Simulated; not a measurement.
# Relaxation around Sc on the Ir site in P₂Ir

Sc on the Ir site in P₂Ir, a crystal with space group P2₁/c: charge state −2, in a supercell of 48 atoms. The atoms were relaxed with PBEsol.

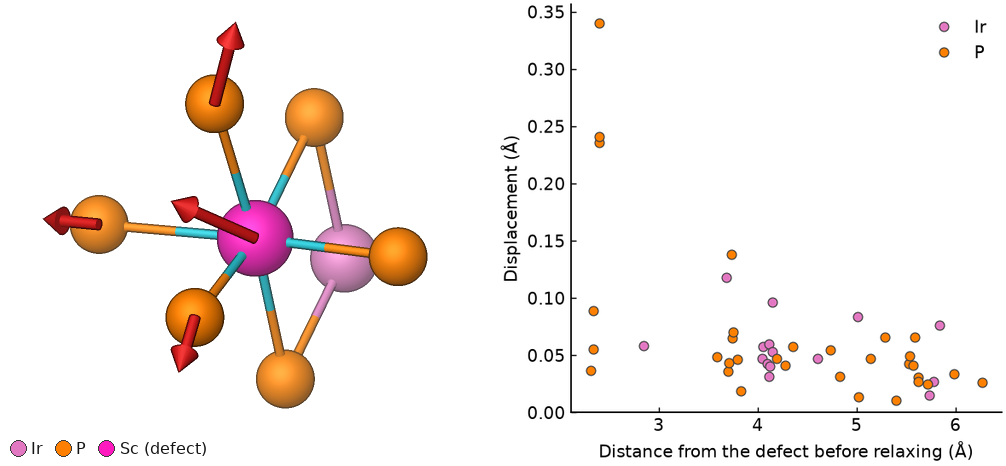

Left: the surroundings of the defect before relaxing, with arrows 4 times as long as the displacements. Right: how far each other atom moves.

The nearest neighbours of the Sc atom are six P. Their distance from it grows from 2.36 to 2.48 Å on average. Sc itself leaves the site's centre by 0.38 Å. The largest displacement of another atom is 0.34 Å; beyond 4.4 Å, half the shortest distance between a defect and its periodic image, no atom moves by more than 0.09 Å.

The run (relaxation of atoms, PBEsol, ScP32Ir15, 48 atoms, charge -2, k-mesh 1×1×1, cutoff 420 eV) took 32 s on 4 threads of Arm Neoverse V2, shared host.
